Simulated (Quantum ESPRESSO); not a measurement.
# Phonon transport in GaP (F-43m) with pw.x and phono3py

Aim: the lattice thermal conductivity of GaP, from forces on displaced supercells.

Main program and level: Quantum ESPRESSO 7.5; DFT LDA, scalar-relativistic, plane waves, GBRV ultrasoft pseudopotentials.

## (1) Set-up

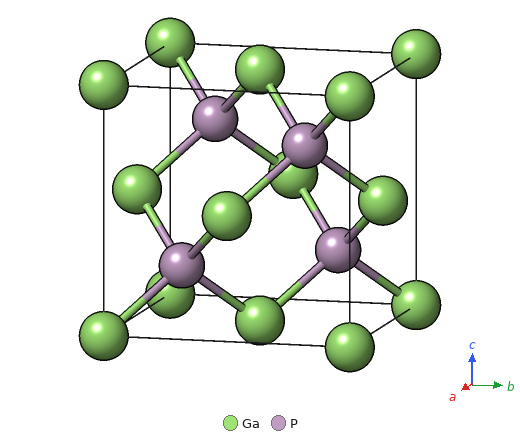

The starting structure, seen slightly off an axis (gallium green, phosphorus pink). This picture shows the conventional cell, with its axes. Bonds to atoms that aren't drawn are left out. Some periodic images of atoms are drawn too.

## (2) Probe on a coarse mesh

A cheap single point shows whether the cell is a metal or an insulator and how far it is from rest; that sets the k-mesh and the occupations of what follows.

Contents of probe.in:

```
&control
   calculation = 'scf'
   prefix = 'x'
   outdir = './tmp'
   pseudo_dir = './pseudo'
   tprnfor = .true.
   tstress = .true.
   verbosity = 'high'
/
&system
   ibrav = 0
   nat = 2
   ntyp = 2
   ecutwfc = 45.0
   ecutrho = 270.0
   occupations = 'smearing'
   smearing = 'gaussian'
   degauss = 0.01
/
&electrons
   conv_thr = 1.0d-07
   mixing_beta = 0.7
   electron_maxstep = 100
/
ATOMIC_SPECIES
 Ga     69.7230  Ga.upf
 P      30.9738  P.upf
CELL_PARAMETERS angstrom
     0.000000000    2.725250000    2.725250000
     2.725250000    0.000000000    2.725250000
     2.725250000    2.725250000    0.000000000
ATOMIC_POSITIONS crystal
 Ga     0.000000000   0.000000000   0.000000000
 P      0.250000000   0.250000000   0.250000000
K_POINTS automatic
 6 6 6 0 0 0
```

The run is started by

```
OMP_NUM_THREADS=1 mpirun -n 8 pw.x -nk 8 -in probe.in > probe.out
```

The log of the run:

```text
Program PWSCF v.7.5

     This program is part of the open-source Quantum ESPRESSO suite
     for quantum simulation of materials; please cite
         "P. Giannozzi et al., J. Phys.:Condens. Matter 21 395502 (2009);
         "P. Giannozzi et al., J. Phys.:Condens. Matter 29 465901 (2017);
         "P. Giannozzi et al., J. Chem. Phys. 152 154105 (2020);
     in publications or presentations arising from this work. More details at

     Message from routine setup:
     using ibrav=0 with symmetry is DISCOURAGED, use correct ibrav instead

     G-vector sticks info
     --------------------
     sticks:   dense  smooth     PW     G-vecs:    dense   smooth      PW
     Sum         979     661    199                20395    11113    1917

     Using Slab Decomposition

     bravais-lattice index     =            0
     lattice parameter (alat)  =       7.2832  a.u.
     unit-cell volume          =     273.1780 (a.u.)^3
     number of atoms/cell      =            2
     number of atomic types    =            2
     number of electrons       =        24.00
     number of Kohn-Sham states=           16
     kinetic-energy cutoff     =      45.0000  Ry
     charge density cutoff     =     270.0000  Ry
     scf convergence threshold =      1.0E-07
     mixing beta               =       0.7000
     number of iterations used =            8  plain     mixing
     Exchange-correlation=  SLA  PZ   NOGX NOGC
                           (   1   1   0   0   0   0   0)

     celldm(1)=   7.283166  celldm(2)=   0.000000  celldm(3)=   0.000000
     celldm(4)=   0.000000  celldm(5)=   0.000000  celldm(6)=   0.000000

     crystal axes: (cart. coord. in units of alat)
               a(1) = (   0.000000   0.707107   0.707107 )
               a(2) = (   0.707107   0.000000   0.707107 )
               a(3) = (   0.707107   0.707107   0.000000 )

     reciprocal axes: (cart. coord. in units 2 pi/alat)
               b(1) = ( -0.707107  0.707107  0.707107 )
               b(2) = (  0.707107 -0.707107  0.707107 )
               b(3) = (  0.707107  0.707107 -0.707107 )

     PseudoPot. # 1 for Ga read from file:
     ./pseudo/Ga.upf
     Pseudo is Ultrasoft + core correction, Zval = 19.0
     Using radial grid of  871 points,  6 beta functions with:
                l(1) =   0
                l(2) =   0
                l(3) =   1
                l(4) =   1
                l(5) =   2
                l(6) =   2
     Q(r) pseudized with  8 coefficients,  rinner =    1.250   1.250   1.250
                                                       1.250   1.250

     PseudoPot. # 2 for P  read from file:
     ./pseudo/P.upf
     Pseudo is Ultrasoft + core correction, Zval =  5.0
     Using radial grid of  903 points,  6 beta functions with:
                l(1) =   0
                l(2) =   0
                l(3) =   1
                l(4) =   1
                l(5) =   2
                l(6) =   2
     Q(r) pseudized with  8 coefficients,  rinner =    1.300   1.300   1.300
                                                       1.300   1.300

     atomic species   valence    mass     pseudopotential
     Ga               19.00    69.72300     Ga( 1.00)
     P                 5.00    30.97380     P ( 1.00)

     24 Sym. Ops. (no inversion) found

                                    s                        frac. trans.

      isym =  1     identity

 cryst.   s( 1) = (     1          0          0      )
                  (     0          1          0      )
                  (     0          0          1      )

 cart.    s( 1) = (  1.0000000 -0.0000000  0.0000000 )
                  ( -0.0000000  1.0000000  0.0000000 )
                  ( -0.0000000  0.0000000  1.0000000 )

      isym =  2     180 deg rotation - cart. axis [0,0,1]

 cryst.   s( 2) = (     0          1         -1      )
                  (     1          0         -1      )
                  (     0          0         -1      )

 cart.    s( 2) = ( -1.0000000  0.0000000  0.0000000 )
                  (  0.0000000 -1.0000000  0.0000000 )
                  (  0.0000000 -0.0000000  1.0000000 )

      isym =  3     180 deg rotation - cart. axis [0,1,0]

 cryst.   s( 3) = (     0         -1          1      )
                  (     0         -1          0      )
                  (     1         -1          0      )

 cart.    s( 3) = ( -1.0000000 -0.0000000 -0.0000000 )
                  (  0.0000000  1.0000000 -0.0000000 )
                  (  0.0000000  0.0000000 -1.0000000 )

      isym =  4     180 deg rotation - cart. axis [1,0,0]

 cryst.   s( 4) = (    -1          0          0      )
                  (    -1          0          1      )
                  (    -1          1          0      )

 cart.    s( 4) = (  1.0000000  0.0000000 -0.0000000 )
                  ( -0.0000000 -1.0000000 -0.0000000 )
                  ( -0.0000000 -0.0000000 -1.0000000 )

      isym =  5     120 deg rotation - cart. axis [-1,-1,-1]

 cryst.   s( 5) = (     0          0          1      )
[...]
cart.    s( 5) = (  0.0000000  1.0000000 -0.0000000 )
[...]
isym =  6     120 deg rotation - cart. axis [-1,1,1]

 cryst.   s( 6) = (     1         -1          0      )
[...]
cart.    s( 6) = ( -0.0000000 -1.0000000 -0.0000000 )
[...]
isym =  7     120 deg rotation - cart. axis [1,1,-1]

 cryst.   s( 7) = (    -1          1          0      )
[...]
cart.    s( 7) = ( -0.0000000  1.0000000  0.0000000 )
[...]
isym =  8     120 deg rotation - cart. axis [1,-1,1]

 cryst.   s( 8) = (     0          0         -1      )
[...]
cart.    s( 8) = (  0.0000000 -1.0000000  0.0000000 )
[...]
isym =  9     120 deg rotation - cart. axis [1,1,1]

 cryst.   s( 9) = (     0          1          0      )
[...]
cart.    s( 9) = ( -0.0000000  0.0000000  1.0000000 )
[...]
isym = 10     120 deg rotation - cart. axis [-1,1,-1]

 cryst.   s(10) = (    -1          0          1      )
[...]
cart.    s(10) = (  0.0000000 -0.0000000  1.0000000 )
[...]
isym = 11     120 deg rotation - cart. axis [1,-1,-1]

 cryst.   s(11) = (     1          0         -1      )
[...]
cart.    s(11) = (  0.0000000  0.0000000 -1.0000000 )
[...]
isym = 12     120 deg rotation - cart. axis [-1,-1,1]

 cryst.   s(12) = (     0         -1          0      )
[...]
-86.2171 -86.2171 -86.2170  -7.1527  -7.1227  -7.1227  -7.0301  -7.0301
    -4.6822   5.0431   7.1095   7.1095   9.7259  11.8225  11.8225  12.3632

     occupation numbers
     1.0000   1.0000   1.0000   1.0000   1.0000   1.0000   1.0000   1.0000
     1.0000   1.0000   1.0000   1.0000   0.0000   0.0000   0.0000   0.0000

          k = 0.2357 0.2357-0.2357 (  1399 PWs)   bands (ev):

   -86.2171 -86.2171 -86.2170  -7.1919  -7.1101  -7.1101  -7.0267  -7.0267
    -3.7264   2.2082   6.5688   6.5688   9.2076  12.2025  12.2025  14.8869

     occupation numbers
     1.0000   1.0000   1.0000   1.0000   1.0000   1.0000   1.0000   1.0000
     1.0000   1.0000   1.0000   1.0000   0.0000   0.0000   0.0000   0.0000

          k =-0.3536-0.3536 0.3536 (  1404 PWs)   bands (ev):

   -86.2173 -86.2170 -86.2170  -7.2099  -7.1057  -7.1057  -7.0229  -7.0229
    -2.9484   0.7662   6.3562   6.3562   8.9797  12.1081  12.1081  15.5274

     occupation numbers
     1.0000   1.0000   1.0000   1.0000   1.0000   1.0000   1.0000   1.0000
     1.0000   1.0000   1.0000   1.0000   0.0000   0.0000   0.0000   0.0000

          k = 0.2357 0.0000-0.0000 (  1383 PWs)   bands (ev):

[...]
occupation numbers
[...]
k = 0.3536 0.1179-0.1179 (  1384 PWs)   bands (ev):

[...]
occupation numbers
[...]
k =-0.2357-0.4714 0.4714 (  1398 PWs)   bands (ev):

[...]
occupation numbers
[...]
k =-0.1179-0.3536 0.3536 (  1398 PWs)   bands (ev):

[...]
occupation numbers
[...]
k = 0.0000-0.2357 0.2357 (  1380 PWs)   bands (ev):

[...]
occupation numbers
[...]
k = 0.4714 0.0000-0.0000 (  1379 PWs)   bands (ev):

[...]
occupation numbers
[...]
k =-0.1179-0.5893 0.5893 (  1386 PWs)   bands (ev):

[...]
occupation numbers
[...]
k =-0.0000-0.4714 0.4714 (  1386 PWs)   bands (ev):

[...]
occupation numbers
[...]
k =-0.7071 0.0000 0.0000 (  1362 PWs)   bands (ev):

[...]
occupation numbers
[...]
k =-0.2357-0.4714 0.7071 (  1392 PWs)   bands (ev):

[...]
occupation numbers
[...]
k =-0.1179-0.3536 0.5893 (  1400 PWs)   bands (ev):

   -86.2171 -86.2170 -86.2169  -7.2205  -7.0964  -7.0782  -7.0414  -7.0226
    -2.2704   0.9966   3.7427   4.9771  11.2785  11.9003  13.7106  15.1728

     occupation numbers
     1.0000   1.0000   1.0000   1.0000   1.0000   1.0000   1.0000   1.0000
     1.0000   1.0000   1.0000   1.0000   0.0000   0.0000   0.0000   0.0000

          k =-0.7071 0.2357 0.0000 (  1396 PWs)   bands (ev):

   -86.2171 -86.2169 -86.2169  -7.2314  -7.0850  -7.0702  -7.0513  -7.0170
    -1.9552   0.7756   4.0674   4.1740  10.8304  11.0074  14.8997  14.9256

     occupation numbers
     1.0000   1.0000   1.0000   1.0000   1.0000   1.0000   1.0000   1.0000
     1.0000   1.0000   1.0000   1.0000   0.0000   0.0000   0.0000   0.0000

     the Fermi energy is     8.2174 ev

!    total energy              =    -430.59308852 Ry
     estimated scf accuracy    <       0.00000008 Ry
     smearing contrib. (-TS)   =      -0.00000000 Ry
     internal energy E=F+TS    =    -430.59308852 Ry

     The total energy is F=E-TS. E is the sum of the following terms:
     one-electron contribution =    -396.64403575 Ry
     hartree contribution      =     206.35240791 Ry
     xc contribution           =     -53.68655706 Ry
     ewald contribution        =    -186.61490362 Ry

     convergence has been achieved in  10 iterations

     Forces acting on atoms (cartesian axes, Ry/au):

     atom    1 type  1   force =     0.00000000    0.00000000   -0.00000000
     atom    2 type  2   force =    -0.00000000   -0.00000000    0.00000000
     The non-local contrib.  to forces
     atom    1 type  1   force =     0.00000000    0.00000000   -0.00000000
     atom    2 type  2   force =     0.00000000    0.00000000   -0.00000000
     The ionic contribution  to forces
     atom    1 type  1   force =    -0.00000000    0.00000000   -0.00000000
     atom    2 type  2   force =     0.00000000   -0.00000000    0.00000000
     The local contribution  to forces
     atom    1 type  1   force =     0.00000000   -0.00000000    0.00000000
     atom    2 type  2   force =     0.00000000   -0.00000000   -0.00000000
     The core correction contribution to forces
     atom    1 type  1   force =     0.00000000   -0.00000000    0.00000000
     atom    2 type  2   force =    -0.00000000    0.00000000   -0.00000000
     The Hubbard contrib.    to forces
     atom    1 type  1   force =     0.00000000    0.00000000    0.00000000
     atom    2 type  2   force =     0.00000000    0.00000000    0.00000000
     The SCF correction term to forces
     atom    1 type  1   force =    -0.00000000    0.00000000   -0.00000000
     atom    2 type  2   force =    -0.00000000   -0.00000000   -0.00000000

     Total force =     0.000000     Total SCF correction =     0.000000

     Computing stress (Cartesian axis) and pressure

          total   stress  (Ry/bohr**3)                   (kbar)     P=      -37.33
  -0.00025374  -0.00000000  -0.00000000          -37.33       -0.00       -0.00
  -0.00000000  -0.00025374  -0.00000000           -0.00      -37.33       -0.00
  -0.00000000  -0.00000000  -0.00025374           -0.00       -0.00      -37.33

     kinetic stress (kbar)  10010.93     -0.00      0.00
                                0.00  10010.93     -0.00
                                0.00     -0.00  10010.93

     local   stress (kbar) -12224.22      0.00      0.00
                                0.00 -12224.22      0.00
                                0.00      0.00 -12224.22

     nonloc. stress (kbar)   6496.78      0.00     -0.00
                                0.00   6496.78      0.00
                               -0.00      0.00   6496.78

     hartree stress (kbar)  37039.94     -0.00      0.00
                               -0.00  37039.94      0.00
                                0.00      0.00  37039.94

     exc-cor stress (kbar)  -2281.22      0.00      0.00
                                0.00  -2281.22      0.00
                                0.00      0.00  -2281.22

     corecor stress (kbar)  -5582.45     -0.00     -0.00
                               -0.00  -5582.45     -0.00
                               -0.00     -0.00  -5582.45

     ewald   stress (kbar) -33497.09     -0.00     -0.00
                               -0.00 -33497.09      0.00
                               -0.00      0.00 -33497.09

     hubbard stress (kbar)      0.00      0.00      0.00
                                0.00      0.00      0.00
                                0.00      0.00      0.00

     DFT-D   stress (kbar)      0.00      0.00      0.00
[...]
XDM     stress (kbar)      0.00      0.00      0.00
[...]
dft-nl  stress (kbar)      0.00      0.00      0.00
                                0.00      0.00      0.00
                                0.00      0.00      0.00

     TS-vdW  stress (kbar)      0.00      0.00      0.00
                                0.00      0.00      0.00
                                0.00      0.00      0.00

     MDB     stress (kbar)      0.00      0.00      0.00
                                0.00      0.00      0.00
                                0.00      0.00      0.00

     3D-RISM stress (kbar)      0.00      0.00      0.00
                                0.00      0.00      0.00
                                0.00      0.00      0.00

     Writing all to output data dir ./tmp/x.save/ :
     XML data file, charge density, pseudopotentials, collected wavefunctions

   JOB DONE.
```

The job ended after 23 s (8 MPI ranks of Intel Xeon at 2.50GHz (Skylake/Cascade Lake), shared host; 1.8 min of CPU time).

Numbers from this step:

| Quantity | Value |
| --- | --- |
| volume per atom | 20.24 Å³ |
| pressure | -3.733 GPa |
| gap on the k-mesh | 1.492 eV |

The start is under -3.7 GPa at this level and looks like an insulator or semiconductor on this mesh.

[end of part 1 of 2]

[Logs are printed without paths, hosts, clocks, repeated set-up lines and the standing remarks that a program may print on its own settings, such as how far it seeks lower states.]

[Hosts, paths, dates, database ids (printed as entryN), source tags and the programs' standing remarks are cut or masked in the printed files.]

[A step with changed settings may run another functional than the one named; its input shows which.]

[Of the runs on displaced cells, only some may be shown.]
